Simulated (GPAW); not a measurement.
# A resonance of the Ni K edge of MgNi3C (Pm-3m) against bond length

The cell was scaled uniformly, with the atoms at fixed fractional places, and the Ni K spectrum of atom 1 (2 C at 1.90 Å (linear, site symmetry 4/mmm) at V × 1) was computed each time (GPAW, LDA, excited-electron core hole (neutral cell), 10-atom cell with 5.4 Å between holes, 5×5×5 k points, dipole transitions, Gaussian full width 1.44 eV up to 4 eV, rising linearly to 3.5 eV at 25 eV). One of the maxima over 12 eV that can be followed through the series is drawn at random; its energy counts from each run's own zero, the lowest empty level, and is refined by a parabola through three grid points.

| volume | nearest distance R (Å) | maximum (eV) |
| --- | --- | --- |
| V × 0.91 | 1.846 | ? |
| V × 1 | 1.904 | 16.72 |
| V × 1.03 | 1.923 | 16.40 |
| V × 1.06 | 1.942 | 16.09 |

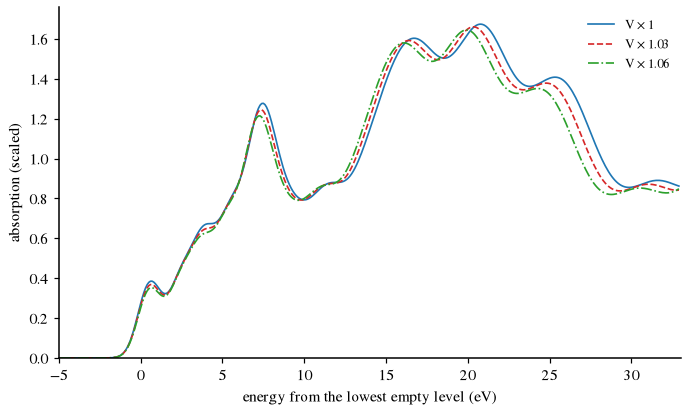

The spectra of the runs whose value is given.

**Question.** A scattering resonance should follow E = a + b/R². Fit this to the given rows and predict the maximum at V × 0.91.

With x = 1/R²: 0.27585, 0.27042 and 0.26516 Å⁻², mean 0.27048; the mean of E is 16.403 eV. Σ(x − x̄)(E − Ē) = 0.003368 and Σ(x − x̄)² = 5.714e-05, so b = 58.9 eV Å² and a = 16.403 − 58.9 × 0.27048 = 0.46 eV. The line passes the given rows within 0.00 eV. At R = 1.846 Å, x = 0.29345 and E = 17.76 eV. The run gives 17.81 eV: the extrapolation misses by -0.05 eV, against a total move of 1.72 eV over the series. The offset a shouldn't be read as the rule's energy origin: the zero itself moves with volume. Over so small a range of R any smooth trend fits this form. The hole lies in one spin channel, while the script sums the empty states of both and takes the lower zero; where the two channels are split, this blurs and shifts the curve. Quadrupole 1s→3d transitions, which feed the pre-edge, are not in the dipole spectrum.

Wall times in the study that this comes from, which may hold more runs than are used here (GPAW, LDA, spin-polarised, MgNi3C, cutoff 430 eV), all on 2 MPI ranks of Arm Neoverse V2, shared host:

| run | atoms | k-mesh | spectrum's k-mesh | empty bands | core hole | wall time |
| --- | --- | --- | --- | --- | --- | --- |
| SCF | 5 | 7×7×7 | – | – | – | 35 s |
| core-level spectrum | 10 | 4×4×4 | 5×5×5 | 99 | XCH | 6.5 min |
| core-level spectrum | 10 | 5×5×5 | 5×5×5 | 93 | XCH | 5.7 min |
| core-level spectrum | 10 | 4×4×4 | 5×5×5 | 101 | XCH | 6.9 min |
| core-level spectrum | 10 | 4×4×4 | 5×5×5 | 103 | XCH | 6.7 min |

[Hosts, paths, dates, database ids (printed as entryN), source tags and the programs' standing remarks are cut or masked in the printed files.]

[Lists of maxima count a maximum above −3 eV only where it reaches 4 % of the highest in the window and stands out from its surroundings by 2 % of it (1.5 % where it reaches 55 %); shoulders and weaker maxima are passed over, and of the rest the first, up to two pre-edge ones and the few strongest are named.]
